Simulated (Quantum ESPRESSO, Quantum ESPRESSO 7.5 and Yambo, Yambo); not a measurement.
**TePb (Fm-3m): G0W0 with Yambo, start to end**

How does a plane-wave GW calculation on TePb (Fm-3m) run from the first input to the gap?

Program: Quantum ESPRESSO 7.5 and Yambo 5.3.0. Level of theory: PBE and many-body steps on it, plane waves. Results are calculated unless marked as measured.

**Experimental background.**

- Gap 0.19 eV: electronic band gap at 4 K; 4 K; bulk crystal (quoted in “Lattice Properties of PbX (X = S, Se, Te): Experimental Studies and ab initio Calculations Including Spin-Orbit Effects”, 2008, arxiv:0808.3152).

- Gap 0.37 eV: thermally activated gap from Seebeck maximum; Seebeck coefficient maximum; bulk crystal (Bridgman-grown p-type crystal, maximum near 450-500 K) (“Site-Specific Contributions to the Band Inversion in a Topological Crystalline Insulator”, 2015, arxiv:1506.06328).

- Gap 0.32 eV: direct gap at L; earlier experiment (Expt. column of Table 1); 300 K; bulk crystal (literature value) (quoted in “Electronic band structure of epitaxial PbTe (111) thin films observed by angle-resolved photoemission spectroscopy”, 2017, arxiv:1704.07516).

Report form: the programs' logs are mostly left out.

## Step 1: Starting point

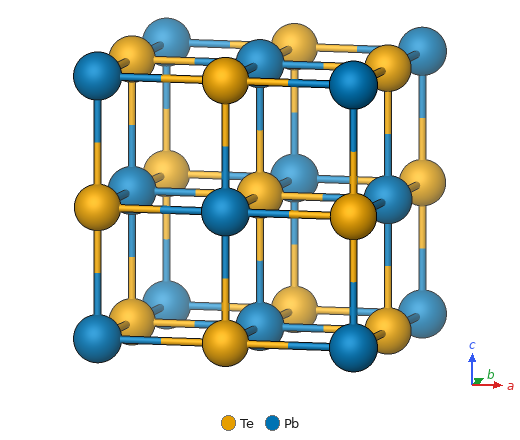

The starting structure, seen slightly off an axis (tellurium orange, lead blue). This picture shows the conventional cell, with its axes. Some periodic images of atoms are drawn too.

The cell and positions come from the Crystallography Open Database and are kept as given unless a step says otherwise. Spin-orbit coupling is left out unless a step names it.

## Step 2: Ground state

This step: Quantum ESPRESSO 7.5; DFT, PBE, plane waves, norm-conserving pseudopotentials.

The ground-state density comes first.

The input, pw.in:

```
&control
  calculation = 'scf'
  prefix = 'x'
  outdir = 'o'
  pseudo_dir = 'pseudo'
/
&system
  ibrav = 0
  nat = 2
  ntyp = 2
  ecutwfc = 88.0
  nbnd = 28
  force_symmorphic = .true.
/
&electrons
  conv_thr = 1e-10
  electron_maxstep = 80
  mixing_beta = 0.5
/
ATOMIC_SPECIES
  Te 127.6 Te.upf
  Pb 207.2 Pb.upf
CELL_PARAMETERS angstrom
  -0.0000000000 3.2310000000 3.2310000000
  3.2310000000 0.0000000000 3.2310000000
  3.2310000000 3.2310000000 0.0000000000
ATOMIC_POSITIONS crystal
  Te 0.5000000000 0.5000000000 0.5000000000
  Pb 0.0000000000 0.0000000000 0.0000000000
K_POINTS automatic
  6 6 6 0 0 0
```

Started as:

```sh
OMP_NUM_THREADS=1 mpirun -n 4 pw.x -nk 4 -in pw.in > pw.out
```

Wall time 18 s (4 MPI ranks of Arm Neoverse V1, shared host); peak memory 0.39 GiB.

This step gave:

```
total energy               : -13342.1043 eV
gap                        : 0.7378 eV
k of the valence top       : 0, 0, -0.5
k of the conduction bottom : 0, 0, -0.5
least direct gap           : 0.7378 eV
```

The gap is direct, at (0.000, 0.000, -0.500).

## Step 3: Bands along the symmetry lines

The cheap functional maps the bands first; the places of the edges decide which points the dearer methods must see.

The input, pw.in:

```
&control
  calculation = 'bands'
  prefix = 'x'
  outdir = 'o'
  pseudo_dir = 'pseudo'
/
&system
  ibrav = 0
  nat = 2
  ntyp = 2
  ecutwfc = 88.0
  nbnd = 29
  force_symmorphic = .true.
/
&electrons
  conv_thr = 1e-9
  electron_maxstep = 80
  diago_full_acc = .true.
  diago_thr_init = 5e-6
/
ATOMIC_SPECIES
  Te 127.6 Te.upf
  Pb 207.2 Pb.upf
CELL_PARAMETERS angstrom
  -0.0000000000 3.2310000000 3.2310000000
  3.2310000000 0.0000000000 3.2310000000
  3.2310000000 3.2310000000 0.0000000000
ATOMIC_POSITIONS crystal
  Te 0.5000000000 0.5000000000 0.5000000000
  Pb 0.0000000000 0.0000000000 0.0000000000
K_POINTS crystal
  50
  0.00000000 0.00000000 0.00000000 1
  0.06250000 0.00000000 0.06250000 1
  0.12500000 0.00000000 0.12500000 1
  0.18750000 0.00000000 0.18750000 1
  0.25000000 0.00000000 0.25000000 1
  0.31250000 0.00000000 0.31250000 1
  0.37500000 0.00000000 0.37500000 1
  0.43750000 0.00000000 0.43750000 1
  0.50000000 0.00000000 0.50000000 1
  0.51562500 0.03125000 0.51562500 1
  0.53125000 0.06250000 0.53125000 1
  0.54687500 0.09375000 0.54687500 1
  0.56250000 0.12500000 0.56250000 1
  0.57812500 0.15625000 0.57812500 1
  0.59375000 0.18750000 0.59375000 1
  0.60937500 0.21875000 0.60937500 1
  0.62500000 0.25000000 0.62500000 1
  0.37500000 0.37500000 0.75000000 1
  0.32812500 0.32812500 0.65625000 1
  0.28125000 0.28125000 0.56250000 1
  0.23437500 0.23437500 0.46875000 1
  0.18750000 0.18750000 0.37500000 1
  0.14062500 0.14062500 0.28125000 1
  0.09375000 0.09375000 0.18750000 1
  0.04687500 0.04687500 0.09375000 1
  0.00000000 0.00000000 0.00000000 1
  0.06250000 0.06250000 0.06250000 1
  0.12500000 0.12500000 0.12500000 1
  0.18750000 0.18750000 0.18750000 1
  0.25000000 0.25000000 0.25000000 1
  0.31250000 0.31250000 0.31250000 1
  0.37500000 0.37500000 0.37500000 1
  0.43750000 0.43750000 0.43750000 1
  0.50000000 0.50000000 0.50000000 1
  0.50000000 0.46875000 0.53125000 1
  0.50000000 0.43750000 0.56250000 1
  0.50000000 0.40625000 0.59375000 1
  0.50000000 0.37500000 0.62500000 1
  0.50000000 0.34375000 0.65625000 1
  0.50000000 0.31250000 0.68750000 1
  0.50000000 0.28125000 0.71875000 1
  0.50000000 0.25000000 0.75000000 1
  0.50000000 0.21875000 0.71875000 1
  0.50000000 0.18750000 0.68750000 1
  0.50000000 0.15625000 0.65625000 1
  0.50000000 0.12500000 0.62500000 1
  0.50000000 0.09375000 0.59375000 1
  0.50000000 0.06250000 0.56250000 1
  0.50000000 0.03125000 0.53125000 1
  0.50000000 0.00000000 0.50000000 1
```

Wall time 12 s (4 MPI ranks); peak memory 0.3 GiB; 46 s of CPU time.

This step gave:

```
gap                        : 0.7378 eV
k of the valence top       : 0.5, 0.5, 0.5
k of the conduction bottom : 0.5, 0.5, 0.5
least direct gap           : 0.7378 eV
```

The gap is 0.738 eV, as in the run before at this level.

Electronic bands along the path, in eV, zero at the top of the highest filled band:

```csv
point,band 20,band 21,band 22,band 23,band 24,band 25,band 26,band 27
Γ,-5.60,-1.35,-1.35,-1.35,4.08,4.08,4.08,5.83
X,-7.29,-4.49,-2.80,-2.80,3.30,5.47,5.47,6.70
U,-7.96,-4.11,-2.30,-2.08,3.58,3.79,5.14,5.95
jump to K,-7.96,-4.11,-2.30,-2.08,3.58,3.79,5.14,5.95
Γ,-5.60,-1.35,-1.35,-1.35,4.08,4.08,4.08,5.83
L,-8.59,-0.89,-0.89,0.00,0.74,1.28,1.28,8.39
W,-7.98,-3.78,-3.78,-0.36,1.68,5.23,5.23,6.85
X,-7.29,-4.49,-2.80,-2.80,3.30,5.47,5.47,6.70
```

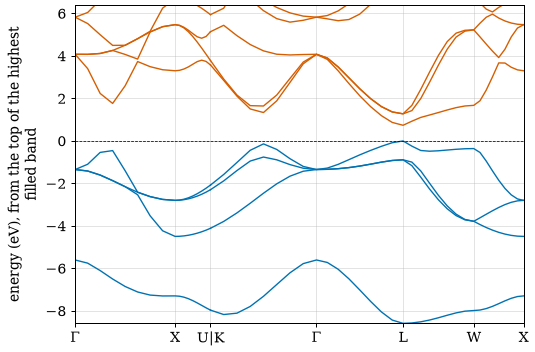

Electronic bands along the path; lines of filled and empty bands in two colours.

## Step 4: Empty states on the mesh, 4×4×4 mesh, 122 bands

The sums over transitions need many empty states on a uniform mesh; this step solves for them.

The input, pw.in:

```
&control
  calculation = 'nscf'
  prefix = 'x'
  outdir = 'o'
  pseudo_dir = 'pseudo'
/
&system
  ibrav = 0
  nat = 2
  ntyp = 2
  ecutwfc = 88.0
  nbnd = 122
  force_symmorphic = .true.
/
&electrons
  conv_thr = 1e-9
  electron_maxstep = 80
  diago_full_acc = .true.
  diago_thr_init = 5e-6
/
ATOMIC_SPECIES
  Te 127.6 Te.upf
  Pb 207.2 Pb.upf
CELL_PARAMETERS angstrom
  -0.0000000000 3.2310000000 3.2310000000
  3.2310000000 0.0000000000 3.2310000000
  3.2310000000 3.2310000000 0.0000000000
ATOMIC_POSITIONS crystal
  Te 0.5000000000 0.5000000000 0.5000000000
  Pb 0.0000000000 0.0000000000 0.0000000000
K_POINTS automatic
  4 4 4 0 0 0
```

Elapsed: 20 s, on 4 MPI ranks; peak memory 0.5 GiB.

This step gave:

* gap: 0.7378 eV
* k of the valence top: 0, 0, -0.5
* k of the conduction bottom: 0, 0, -0.5
* least direct gap: 0.7378 eV
* k points computed: 8
* lowest point of the top converged band, above the valence top: 63.8425 eV

On this mesh the gap is 0.738 eV.

## Step 5: Conversion and set-up

This step: Yambo 5.3.0; conversion and set-up on PBE, plane waves, norm-conserving pseudopotentials.

The states are converted to the many-body program's format and the q mesh is built.

Started as:

```sh
(cd o/x.save; p2y > p2y.log; mv SAVE ../..); yambo > setup.log
```

## Step 6: Screening and self-energy, 4×4×4 mesh, 122 bands, screening to 149.7 eV

Now the one-shot GW correction: screening in the RPA, then the self-energy of the levels asked for.

This step: G0W0 on PBE, plane waves, norm-conserving pseudopotentials.

The input, gw1.in:

```
HF_and_locXC
gw0
dyson
ppa
em1d
rim_cut
RandQpts= 1000000
RandGvec= 1 RL
EXXRLvcs= 88 Ry
VXCRLvcs= 352 Ry
Chimod= "HARTREE"
% BndsRnXp
 1 | 122 |
%
NGsBlkXp= 11 Ry
% LongDrXp
 1 | 1 | 1 |
%
% GbndRnge
 1 | 122 |
%
DysSolver= "n"
ExtendOut
PPAPntXp= 27.21138 eV
% QPkrange
 1 | 8 | 19 | 27 |
%
```

Started as:

```sh
OMP_NUM_THREADS=1 mpirun -n 4 yambo -F gw1.in -J gw1 -C gw1 > gw1.log
```

This step gave:

```yaml
g0w0_gap_on_the_mesh: 0.8679 eV
starting_gap_on_the_mesh: 0.7378 eV
k_of_the_valence_top: 0, 0, -0.5
k_of_the_conduction_bottom: 0, 0, -0.5
least_direct_g0w0_gap_on_the_computed_points: 0.8679 eV
z_at_the_valence_top: 0.7980
z_at_the_conduction_bottom: 0.8069
```

The gap on the mesh goes from 0.74 eV to 0.87 eV, a correction of +0.13 eV.

Limits: finite bands, cutoff and mesh; model gap, bands may invert with spin-orbit coupling; no spin-orbit coupling; coarse k mesh. v1 is the top filled band, c1 the lowest empty one. Levels before and after the correction, in eV, zero at the valence-band top of each column:

```csv
,conduction bottom,valence top
Kohn-Sham,0.74,0.00
G0W0,0.87,0.00
```

```csv
,level,energy (eV)
Kohn-Sham,(0 0 -0.5) v4,-8.586
Kohn-Sham,(0 0 -0.5) v3-v2,-0.888
Kohn-Sham,(0 0 -0.5) v1,0.000
Kohn-Sham,(0 0 -0.5) c1,0.738
Kohn-Sham,(0 0 -0.5) c2-c3,1.276
Kohn-Sham,(0 0 -0.5) c4,8.390
G0W0,(0 0 -0.5) v4,-8.836
G0W0,(0 0 -0.5) v3-v2,-1.060
G0W0,(0 0 -0.5) v1,0.000
G0W0,(0 0 -0.5) c1,0.868
G0W0,(0 0 -0.5) c2-c3,1.421
G0W0,(0 0 -0.5) c4,8.505
```

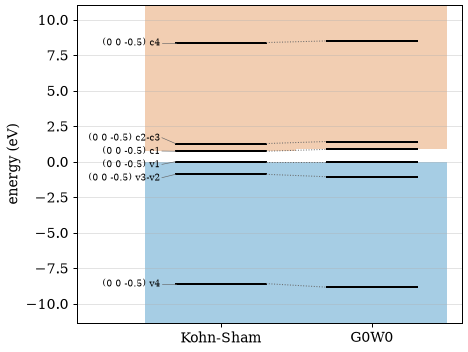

Levels before and after the correction. Shaded: valence and conduction bands.

## Step 7: Where the time went

Times are wall times on the hardware named with each run, good to a factor of about two.

```csv
step,time,memory (GiB)
ground state,18 s,0.39
bands along the symmetry lines,12 s,0.3
empty states on the mesh,20 s,0.5
```

## Step 8: Outcome

| Quantity | Value |
| --- | --- |
| PBE gap | 0.74 eV, direct |
| G0W0 gap on the mesh | 0.87 eV |
| GW settings | 4×4×4 mesh, 122 bands, screening to 149.7 eV, Godby-Needs plasmon pole |
| known limits | not at the basis limit; model gap, bands may invert with spin-orbit coupling; no spin-orbit coupling; coarse k mesh |

**Reading.** G0W0 moves the gap on the mesh from 0.74 eV to 0.87 eV (+0.13 eV), with Z of 0.80 and 0.81 at the edges. The dearest step here is «screening and self-energy». Against experiment, by G0W0@PBE: the gap of 0.87 eV lies +0.68 eV from the measured 0.19 eV (electronic, 4 K, quoted 2008); the gap of 0.87 eV lies +0.50 eV from the measured 0.37 eV (transport, 2015); the direct gap of 0.87 eV lies +0.55 eV from the measured 0.32 eV (direct, 300 K, quoted 2017). An exciton line or allowed optical edge lies below the quasiparticle gap by the binding energy; a forbidden edge can push the onset above it. The calculation has static nuclei and no excitons; a measured gap holds zero-point and thermal motion, which in such lone-pair compounds can raise it as well as lower it. With atoms this heavy the missing spin-orbit coupling can matter too. Bands and cutoff are finite, so the gap is not at the basis limit. The miss can reach some tenths of an eV and take either sign; the mesh is an error of its own. The 4×4×4 mesh is coarse for this cell, which bears on the long-range parts of exchange and screening. Where an edge is built on 6p states of lead, bismuth or thallium, scalar-relativistic gaps usually stand too wide, by a few tenths to over one eV. With atoms this heavy and so narrow a gap, spin-orbit coupling can invert the bands. These scalar-relativistic gaps are then model values, not to be set against experiment, and a spin-orbit change taken from DFT can't simply be added.

[Paths, hosts, dates, memory and timing lines, banners, echoed tables and standing remarks are left out of the program output.]

[Logs are printed without paths, hosts, clocks, repeated set-up lines and the standing remarks that a program may print on its own settings, such as how far it seeks lower states.]

[Runs of the session that timed out or met a known fault of the program may be left out.]

[Hosts, paths, dates, database ids (printed as entryN), source tags and the programs' standing remarks are cut or masked in the printed files.]
